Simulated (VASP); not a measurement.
# A VASP study of GdNi (PBEsol + U): structure first, properties next, part 2 of 14

Wanted: the relaxed cell of GdNi and its properties. The start is a cell from a database of measured crystal structures.

VASP 6.6.1, plane waves and PAW; the level of theory is named at each step.

So far: Starting point; Magnetic order: ferromagnetic.

### Step 2. Magnetic order: ferromagnetic (continued)

Level of this step: PBEsol, DFT+U (Gd f 7 eV, Ni d 3 eV), spin-polarised from a ferromagnetic start; plane waves and PAW (Gd, Ni) (VASP).

Parts of OUTCAR (step 2):

```text
ion  position               nearest neighbor table
   1  0.860  0.140  0.250-   3 2.90   3 2.90   4 2.92   4 2.92   4 2.92   4 2.92   3 2.99
   2  0.140  0.860  0.750-   4 2.90   4 2.90   3 2.92   3 2.92   3 2.92   3 2.92   4 2.99
   3  0.572  0.428  0.250-   4 2.58   4 2.58   1 2.90   1 2.90   2 2.92   2 2.92   2 2.92   2 2.92
                             1 2.99
   4  0.428  0.572  0.750-   3 2.58   3 2.58   2 2.90   2 2.90   1 2.92   1 2.92   1 2.92   1 2.92
                             2 2.99

  LATTYP: Found a base centered orthorhombic cell.
 ALAT       =     3.7780000000
 B/A-ratio  =     2.7435150873
 C/A-ratio  =     1.1172578084

 Subroutine GETGRP returns: Found  8 space group operations
 (whereof  4 operations were pure point group operations)

The static configuration has the point symmetry C_2h.
 The point group associated with its full space group is D_2h.

 Found     39 irreducible k-points:

   k-points           NKPTS =     39   k-points in BZ     NKDIM =     39   number of bands    NBANDS=     46

   dimension x,y,z NGX =    40 NGY =   40 NGZ =   30
   dimension x,y,z NGXF=    80 NGYF=   80 NGZF=   60

   ENCUT  =  450.0 eV  33.07 Ry    5.75 a.u.   9.54  9.54  7.30*2*pi/ulx,y,z

   NELECT =      56.0000    total number of electrons

 k-points in reciprocal lattice and weights: Automatic mesh
   0.00000000  0.00000000  0.00000000       0.006
   0.16666667 -0.00000000  0.00000000       0.022
   0.33333333 -0.00000000  0.00000000       0.022
   0.50000000 -0.00000000  0.00000000       0.011
   0.16666667  0.16666667  0.00000000       0.011
   0.33333333  0.16666667  0.00000000       0.022
   0.50000000  0.16666667  0.00000000       0.022
  -0.33333333  0.16666667  0.00000000       0.022
  -0.16666667  0.16666667  0.00000000       0.011
[...]
-0.33333333  0.33333333  0.40000000       0.022
   0.50000000  0.50000000  0.40000000       0.011

atom =   1  type =  1  l = 3

 onsite density matrix

spin component  1

  0.9906  0.0000  0.0002 -0.0000 -0.0000 -0.0000  0.0000
  0.0000  0.9906 -0.0000  0.0000 -0.0000 -0.0000 -0.0000
  0.0002 -0.0000  0.9905 -0.0000  0.0000  0.0000  0.0000
 -0.0000  0.0000 -0.0000  0.9909 -0.0000 -0.0002  0.0000
 -0.0000 -0.0000  0.0000 -0.0000  0.9904 -0.0000 -0.0000
 -0.0000 -0.0000  0.0000 -0.0002 -0.0000  0.9908  0.0000
  0.0000 -0.0000  0.0000  0.0000 -0.0000  0.0000  0.9906

spin component  2

  0.0022  0.0000  0.0005 -0.0000 -0.0000 -0.0000  0.0000
  0.0000  0.0025  0.0000  0.0000  0.0000 -0.0000 -0.0000
  0.0005  0.0000  0.0020 -0.0000  0.0000  0.0000 -0.0000
 -0.0000  0.0000 -0.0000  0.0021  0.0000 -0.0003  0.0000
 -0.0000  0.0000  0.0000  0.0000  0.0027  0.0000  0.0006
 -0.0000 -0.0000  0.0000 -0.0003  0.0000  0.0029  0.0000
  0.0000 -0.0000 -0.0000  0.0000  0.0006  0.0000  0.0025

 occupancies and eigenvectors

  o =  0.0015  v =  0.0000  0.0000  0.0000  0.0000  0.0000  0.0000  0.0000  0.6175  0.0000 -0.7866  0.0000  0.0000  0.0000 -0.0000      0.0000  0.0000  0.0000  0.0000  0.0000  0.0000  0.0000  0.0000  0.0000  0.0000  0.0000  0.0000  0.0000  0.0000
  o =  0.0019  v =  0.0000  0.0000  0.0000  0.0000  0.0000  0.0000  0.0000 -0.0000  0.0000 -0.0000 -0.9391 -0.0000 -0.3437  0.0000      0.0000  0.0000  0.0000  0.0000  0.0000  0.0000  0.0000  0.0000  0.0000  0.0000  0.0000  0.0000  0.0000  0.0000
  o =  0.0021  v =  0.0000  0.0000  0.0000  0.0000  0.0000  0.0000  0.0000  0.0000  0.0000 -0.0000  0.0000 -0.6424  0.0000  0.7664      0.0000  0.0000  0.0000  0.0000  0.0000  0.0000  0.0000  0.0000  0.0000  0.0000  0.0000  0.0000  0.0000  0.0000
  o =  0.0025  v =  0.0000  0.0000  0.0000  0.0000  0.0000  0.0000  0.0000  0.0000 -1.0000  0.0000 -0.0000 -0.0000  0.0000 -0.0000      0.0000  0.0000  0.0000  0.0000  0.0000  0.0000  0.0000  0.0000  0.0000  0.0000  0.0000  0.0000  0.0000  0.0000
  o =  0.0027  v =  0.0000  0.0000  0.0000  0.0000  0.0000  0.0000  0.0000  0.7866  0.0000  0.6175 -0.0000  0.0000  0.0000  0.0000      0.0000  0.0000  0.0000  0.0000  0.0000  0.0000  0.0000  0.0000  0.0000  0.0000  0.0000  0.0000  0.0000  0.0000
  o =  0.0030  v =  0.0000  0.0000  0.0000  0.0000  0.0000  0.0000  0.0000  0.0000 -0.0000 -0.0000  0.3437 -0.0000 -0.9391 -0.0000      0.0000  0.0000  0.0000  0.0000  0.0000  0.0000  0.0000  0.0000  0.0000  0.0000  0.0000  0.0000  0.0000  0.0000
  o =  0.0032  v =  0.0000  0.0000  0.0000  0.0000  0.0000  0.0000  0.0000  0.0000  0.0000  0.0000 -0.0000 -0.7664  0.0000 -0.6424      0.0000  0.0000  0.0000  0.0000  0.0000  0.0000  0.0000  0.0000  0.0000  0.0000  0.0000  0.0000  0.0000  0.0000
  o =  0.9904  v = -0.5973  0.0000  0.8020 -0.0000 -0.0000 -0.0000  0.0000  0.0000  0.0000  0.0000  0.0000  0.0000  0.0000  0.0000      0.0000  0.0000  0.0000  0.0000  0.0000  0.0000  0.0000  0.0000  0.0000  0.0000  0.0000  0.0000  0.0000  0.0000
  o =  0.9904  v =  0.0000 -0.0000  0.0000 -0.0000  0.9513 -0.0000  0.3084  0.0000  0.0000  0.0000  0.0000  0.0000  0.0000  0.0000      0.0000  0.0000  0.0000  0.0000  0.0000  0.0000  0.0000  0.0000  0.0000  0.0000  0.0000  0.0000  0.0000  0.0000
  o =  0.9906  v =  0.0000 -0.0000 -0.0000  0.0000 -0.3084  0.0000  0.9513  0.0000  0.0000  0.0000  0.0000  0.0000  0.0000  0.0000      0.0000  0.0000  0.0000  0.0000  0.0000  0.0000  0.0000  0.0000  0.0000  0.0000  0.0000  0.0000  0.0000  0.0000
  o =  0.9906  v =  0.0000 -0.0000  0.0000  0.5772  0.0000  0.8166 -0.0000  0.0000  0.0000  0.0000  0.0000  0.0000  0.0000  0.0000      0.0000  0.0000  0.0000  0.0000  0.0000  0.0000  0.0000  0.0000  0.0000  0.0000  0.0000  0.0000  0.0000  0.0000
  o =  0.9906  v =  0.0000 -1.0000  0.0000 -0.0000 -0.0000 -0.0000 -0.0000  0.0000  0.0000  0.0000  0.0000  0.0000  0.0000  0.0000      0.0000  0.0000  0.0000  0.0000  0.0000  0.0000  0.0000  0.0000  0.0000  0.0000  0.0000  0.0000  0.0000  0.0000
  o =  0.9907  v = -0.8020 -0.0000 -0.5973  0.0000  0.0000  0.0000 -0.0000  0.0000  0.0000  0.0000  0.0000  0.0000  0.0000  0.0000      0.0000  0.0000  0.0000  0.0000  0.0000  0.0000  0.0000  0.0000  0.0000  0.0000  0.0000  0.0000  0.0000  0.0000
  o =  0.9911  v =  0.0000 -0.0000  0.0000 -0.8166  0.0000  0.5772  0.0000  0.0000  0.0000  0.0000  0.0000  0.0000  0.0000  0.0000      0.0000  0.0000  0.0000  0.0000  0.0000  0.0000  0.0000  0.0000  0.0000  0.0000  0.0000  0.0000  0.0000  0.0000

atom =   2  type =  1  l = 3

 onsite density matrix

spin component  1

  0.9906  0.0000  0.0002  0.0000 -0.0000 -0.0000  0.0000
  0.0000  0.9906 -0.0000  0.0000 -0.0000 -0.0000 -0.0000
  0.0002 -0.0000  0.9905 -0.0000  0.0000  0.0000  0.0000
  0.0000  0.0000 -0.0000  0.9909 -0.0000 -0.0002  0.0000
 -0.0000 -0.0000  0.0000 -0.0000  0.9904 -0.0000 -0.0000
 -0.0000 -0.0000  0.0000 -0.0002 -0.0000  0.9908  0.0000
[...]
o =  0.8806  v =  0.0000  0.0000  0.0000  0.0000  0.0000  0.0000 -0.0000 -0.6990 -0.0000 -0.7151      0.0000  0.0000  0.0000  0.0000  0.0000  0.0000  0.0000  0.0000  0.0000  0.0000
  o =  0.8912  v =  0.0000  0.0000  0.0000  0.0000  0.0000  0.0000  0.0000 -0.0000  1.0000  0.0000      0.0000  0.0000  0.0000  0.0000  0.0000  0.0000  0.0000  0.0000  0.0000  0.0000

atom =   4  type =  2  l = 2

 onsite density matrix

spin component  1

  0.8624 -0.0000 -0.0000  0.0000 -0.0000
 -0.0000  0.7979  0.0000  0.0000 -0.0000
 -0.0000  0.0000  0.8499  0.0000  0.0182
  0.0000  0.0000  0.0000  0.8716 -0.0000
 -0.0000 -0.0000  0.0182 -0.0000  0.8408

spin component  2

  0.8769 -0.0000 -0.0000 -0.0000  0.0000
 -0.0000  0.8428  0.0000  0.0000  0.0000
 -0.0000  0.0000  0.8615  0.0000  0.0187
 -0.0000  0.0000  0.0000  0.8912 -0.0000
  0.0000  0.0000  0.0187 -0.0000  0.8624

 occupancies and eigenvectors

  o =  0.7979  v =  0.0000 -1.0000 -0.0000 -0.0000 -0.0000  0.0000  0.0000  0.0000  0.0000  0.0000      0.0000  0.0000  0.0000  0.0000  0.0000  0.0000  0.0000  0.0000  0.0000  0.0000
  o =  0.8266  v =  0.0000  0.0000  0.6154 -0.0000 -0.7882  0.0000  0.0000  0.0000  0.0000  0.0000      0.0000  0.0000  0.0000  0.0000  0.0000  0.0000  0.0000  0.0000  0.0000  0.0000
  o =  0.8428  v =  0.0000  0.0000  0.0000  0.0000  0.0000  0.0000 -1.0000 -0.0000 -0.0000  0.0000      0.0000  0.0000  0.0000  0.0000  0.0000  0.0000  0.0000  0.0000  0.0000  0.0000
  o =  0.8433  v =  0.0000  0.0000  0.0000  0.0000  0.0000  0.0000  0.0000 -0.7151  0.0000  0.6990      0.0000  0.0000  0.0000  0.0000  0.0000  0.0000  0.0000  0.0000  0.0000  0.0000
  o =  0.8624  v =  1.0000  0.0000  0.0000  0.0000  0.0000  0.0000  0.0000  0.0000  0.0000  0.0000      0.0000  0.0000  0.0000  0.0000  0.0000  0.0000  0.0000  0.0000  0.0000  0.0000
  o =  0.8641  v =  0.0000  0.0000 -0.7882  0.0000 -0.6154  0.0000  0.0000  0.0000  0.0000  0.0000      0.0000  0.0000  0.0000  0.0000  0.0000  0.0000  0.0000  0.0000  0.0000  0.0000
  o =  0.8716  v =  0.0000 -0.0000  0.0000  1.0000  0.0000  0.0000  0.0000  0.0000  0.0000  0.0000      0.0000  0.0000  0.0000  0.0000  0.0000  0.0000  0.0000  0.0000  0.0000  0.0000
  o =  0.8769  v =  0.0000  0.0000  0.0000  0.0000  0.0000  1.0000  0.0000  0.0000  0.0000  0.0000      0.0000  0.0000  0.0000  0.0000  0.0000  0.0000  0.0000  0.0000  0.0000  0.0000
  o =  0.8806  v =  0.0000  0.0000  0.0000  0.0000  0.0000  0.0000  0.0000  0.6990 -0.0000  0.7151      0.0000  0.0000  0.0000  0.0000  0.0000  0.0000  0.0000  0.0000  0.0000  0.0000
  o =  0.8912  v =  0.0000  0.0000  0.0000  0.0000  0.0000  0.0000 -0.0000  0.0000  1.0000  0.0000      0.0000  0.0000  0.0000  0.0000  0.0000  0.0000  0.0000  0.0000  0.0000  0.0000

 average (electrostatic) potential at core
       1 -40.8820       2 -40.8820       3 -85.2549       4 -85.2549

 E-fermi :   4.6860

 spin component 1
 k-point     1 :       0.0000    0.0000    0.0000
  band No.  band energies     occupation
    ...
     30       2.9973      1.00000
     31       3.1302      1.00000
     32       3.1349      1.00000
     33       3.2902      1.00000
     34       3.5508      1.00000
     35       5.3343     -0.00002
     36       5.5352     -0.00000
     37       5.5378     -0.00000
     38       6.3555     -0.00000
     39       6.6636     -0.00000
    ...

 k-point     2 :       0.1667   -0.0000    0.0000
  band No.  band energies     occupation
    ...
     31       3.0343      1.00000
     32       3.1547      1.00000
     33       3.3601      1.00000
     34       3.4835      1.00000
     35       4.5564      0.94033
     36       5.0344     -0.01675
     37       5.7270     -0.00000
     38       6.3463     -0.00000
     39       6.3576     -0.00000
     40       7.0981     -0.00000
    ...

 k-point     3 :       0.3333   -0.0000    0.0000
  band No.  band energies     occupation
    ...
     32       3.2445      1.00000
     33       3.3599      1.00000
     34       3.4949      1.00000
     35       4.0659      1.00005
     36       4.6275      0.73626
     37       4.8613     -0.00713
     38       6.0815     -0.00000
     39       6.1910     -0.00000
     40       7.3058     -0.00000
     41       7.3940     -0.00000
    ...

 k-point     4 :       0.5000   -0.0000    0.0000
  band No.  band energies     occupation
    ...
     32       3.3080      1.00000
     33       3.3113      1.00000
     34       3.4782      1.00000
     35       4.0278      1.00002
     36       4.2685      1.00596
     37       5.0614     -0.01166
     38       5.1609     -0.00199
     39       6.0978     -0.00000
     40       6.9437     -0.00000
     41       7.9214     -0.00000
    ...

 k-point     5 :       0.1667    0.1667    0.0000
  band No.  band energies     occupation
    ...
     32       3.1470      1.00000
     33       3.3564      1.00000
     34       3.6059      1.00000
     35       3.6529      1.00000
     36       4.5331      0.98043
     37       5.0253     -0.01871
     38       6.3229     -0.00000
     39       6.4632     -0.00000
     40       6.7384     -0.00000
     41       7.6916     -0.00000
    ...

 k-point     6 :       0.3333    0.1667    0.0000
  band No.  band energies     occupation
    ...
     33       3.3659      1.00000
     34       3.4633      1.00000
     35       3.9878      1.00000
     36       4.2283      1.00283
     37       4.4204      1.03403
     38       5.7908     -0.00000
     39       6.3625     -0.00000
     40       7.3246     -0.00000
     41       7.3826     -0.00000
     42       8.3904     -0.00000
    ...

  Total       -2.2602488     -2.4781982     -2.7293547      0.0000000      0.0000000      0.0000000
  in kB      -43.8177651    -48.0429873    -52.9119716      0.0000000      0.0000000      0.0000000
  external PRESSURE =     -48.2575747 kB  Pullay stress =       0.0000000 kB

  energy-cutoff  :      450.00
  volume of cell :       82.65
      direct lattice vectors                 reciprocal lattice vectors
     1.889000000 -5.182500000  0.000000000     0.264690312 -0.096478534  0.000000000
     1.889000000  5.182500000  0.000000000     0.264690312  0.096478534  0.000000000
     0.000000000  0.000000000  4.221000000     0.000000000  0.000000000  0.236910685

 POSITION                                       TOTAL-FORCE (eV/Angst)
 -----------------------------------------------------------------------------------
      1.88900     -3.73140      1.05525         0.000000     -0.273240     -0.000000
      1.88900      3.73140      3.16575         0.000000      0.273240     -0.000000
      1.88900     -0.74628      1.05525         0.000000      0.110363      0.000000
      1.88900      0.74628      3.16575         0.000000     -0.110363      0.000000
 -----------------------------------------------------------------------------------
    total drift:                                0.000000     -0.000000      0.000000

  FREE ENERGIE OF THE ION-ELECTRON SYSTEM (eV)
  ---------------------------------------------------
  free  energy   TOTEN  =       -33.1774609768 eV

  energy  without entropy=      -33.1809713560  energy(sigma->0) =      -33.17863110

 total charge
# of ion       s       p       d       f       tot
--------------------------------------------------
    1        2.066   5.578   0.573   6.945  15.162
    2        2.066   5.578   0.573   6.945  15.162
    3        0.558   0.278   8.530   0.000   9.366
    4        0.558   0.278   8.530   0.000   9.366
--------------------------------------------------
tot          5.247  11.712  18.205  13.890  49.055

 magnetization (x)
# of ion       s       p       d       f       tot
--------------------------------------------------
    1        0.006  -0.058   0.154   6.912   7.014
    2        0.006  -0.058   0.154   6.912   7.014
    3       -0.004   0.046  -0.113   0.000  -0.071
    4       -0.004   0.046  -0.113   0.000  -0.071
--------------------------------------------------
tot          0.004  -0.024   0.082  13.825  13.886

[... 6 further parts left out ...]
```

The k-mesh is coarse for a metal. A U on the itinerant d states of such a compound is hard to justify; it moves the bands at the Fermi level and favours large moments. The PAW data sets were made with PBE, which is usual practice but a small mismatch for other functionals. At this level the cell is under a tension of 4.8 GPa, so at these settings it is away from equilibrium.

This step gave:

```
SCF cycles                                        : 22
electrons                                         : 56
bands                                             : 46
irreducible k-points                              : 39
symmetry operations                               : 8
free energy (TOTEN)                               : -33.18 eV
energy at zero smearing                           : -33.18 eV
Fermi energy                                      : 4.686 eV
pressure                                          : -4.826 GPa
moment of the cell, from the last line of the log : 14.86 μB
metallic                                          : yes
```

Spin moment in the PAW sphere by atom:

```csv
atom,spin moment in the PAW sphere (μB)
Gd1,7.01
Gd2,7.01
Ni3,-0.07
Ni4,-0.07
```

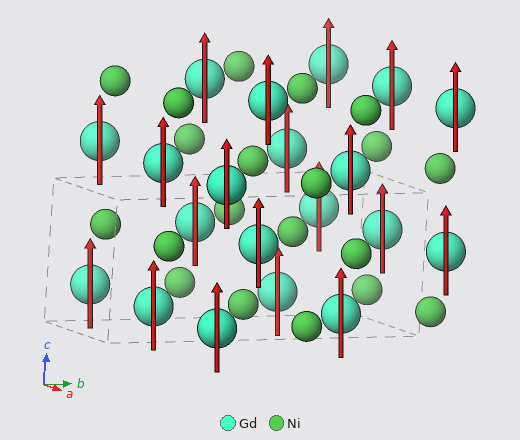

Spin moment in the PAW sphere as arrows, the longest 7.01 μB. Up and down stand for the sign. Arrows give size and sign along the axis of quantisation, drawn up and down the page. 2×1×2 conventional cells are drawn. Some periodic images of atoms are drawn too.

Force by atom:

```csv
atom,x (eV/Å),y (eV/Å),z (eV/Å),size
Gd1,0.000,-0.273,0.000,0.273
Gd2,0.000,0.273,0.000,0.273
Ni3,0.000,0.110,0.000,0.110
Ni4,0.000,-0.110,0.000,0.110
```

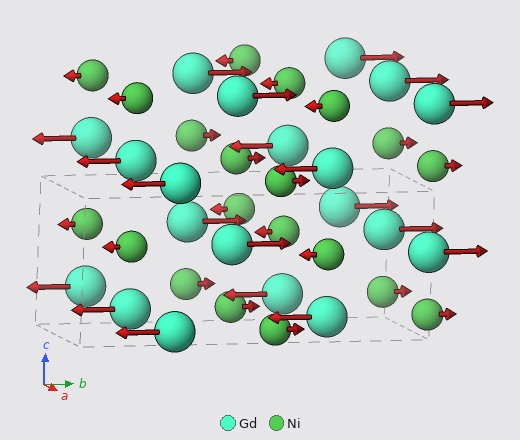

Force as arrows, the longest 0.273 eV/Å. 2×1×2 conventional cells are drawn. Some periodic images of atoms are drawn too.

The run ends ferromagnetic with a largest moment of 7.01 μB, and the mesh shows no gap.

Measured cost of this study's runs, whether or not they are used above (VASP, GdNi, cutoff 450 eV), all on 8 MPI ranks of Intel Xeon 6975P-C (Granite Rapids), shared host:

| run | level | atoms | k-mesh | runs | wall time |
| --- | --- | --- | --- | --- | --- |
| SCF | PBEsol+U, spin-polarised | 4 | 6×6×5 | 3 | 53 s to 2.2 min each |
| SCF | PBEsol+U, spin-polarised | 8 | 6×6×3 | 1 | 8 min |
| SCF | PBEsol+U, spin-polarised | 8 | 6×6×6 | 1 | 10 min |
| SCF | PBEsol+U, spin-polarised | 8 | 6×6×5 | 1 | 6 min |
| cell relaxation | PBEsol+U, spin-polarised | 4 | 6×6×5 | 2 | 2.3 to 11 min each |
| SCF and bands | PBEsol+U, spin-polarised | 4 | 6×6×5 | 1 | 3.2 min |
| SCF and DOS | PBEsol+U, spin-polarised | 4 | 8×8×7 | 1 | 2.3 min |
| SCF and bands | PBEsol+U, spin-orbit | 4 | 5×5×4 | 1 | 23 min |
| SCF and field gradients | PBEsol+U, spin-polarised | 4 | 6×6×5 | 1 | 46 s |
| SCF and optical response | PBEsol+U, spin-polarised | 4 | 8×8×7 | 1 | 2.4 min |

(Part 2 of 14 ends here.)

[Lines on the potential files, build, host, timing and source positions are cut from VASP's logs without a mark.]

[Logs are printed without paths, hosts, clocks, repeated set-up lines and the standing remarks that a program may print on its own settings, such as how far it seeks lower states.]

[Hosts, paths, dates, database ids (printed as entryN), source tags and the programs' standing remarks are cut or masked in the printed files.]

[A measured line is paired with the nearest computed mode of its activity, which favours agreement.]

[In band tables of VASP the shares of atoms and orbitals are scaled to a sum of 1 inside the atoms' spheres.]
